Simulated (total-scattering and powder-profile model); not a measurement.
# From a cluster to a crystal: scattering by RbZn₄As₃

RbZn₄As₃ in the tetragonal space group P4/mmm; a = 4.171 Å and c = 10.355 Å. The scattering of X-rays by spheres cut from this crystal, 1, 1.6 and 2.4 nm across, was summed over all pairs of atoms (Debye's formula). The particles keep the crystal's positions; real surfaces would relax.

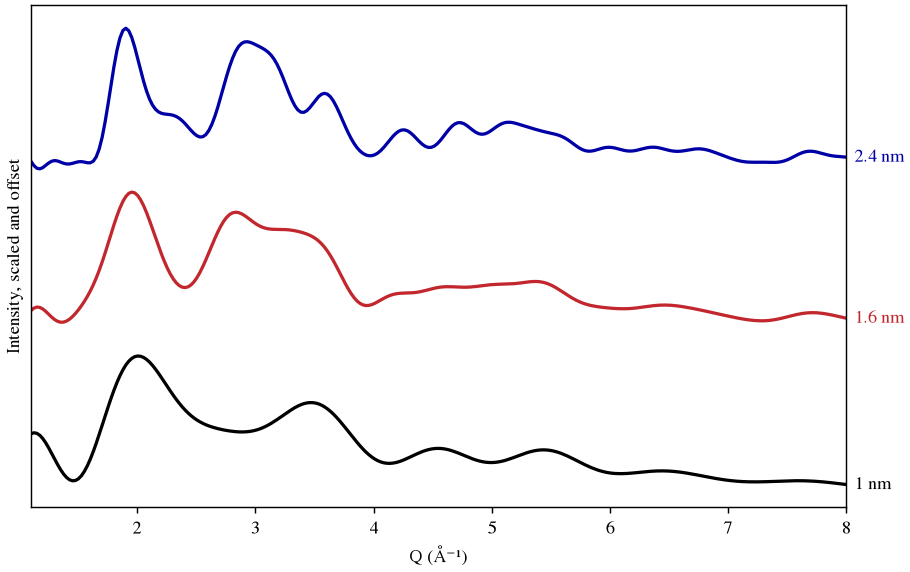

The strongest peak of the largest particle stands at 1.90 Å⁻¹. Its width at half height, counted from the valleys beside it, shrinks from 0.45 Å⁻¹ at 1.6 nm to 0.30 Å⁻¹ at 2.4 nm. A sphere of diameter D gives peaks about 7/D wide, 0.29 Å⁻¹ for 2.4 nm. The smallest particle has only 21 atoms, the largest 325. With so few, the lines of the crystal become broad humps. Cut out around one atom, the smallest sphere doesn't have the crystal's composition either: it holds 5 Rb, 8 As and 8 Zn atoms.

Unless a measurement is named, the values are calculated.
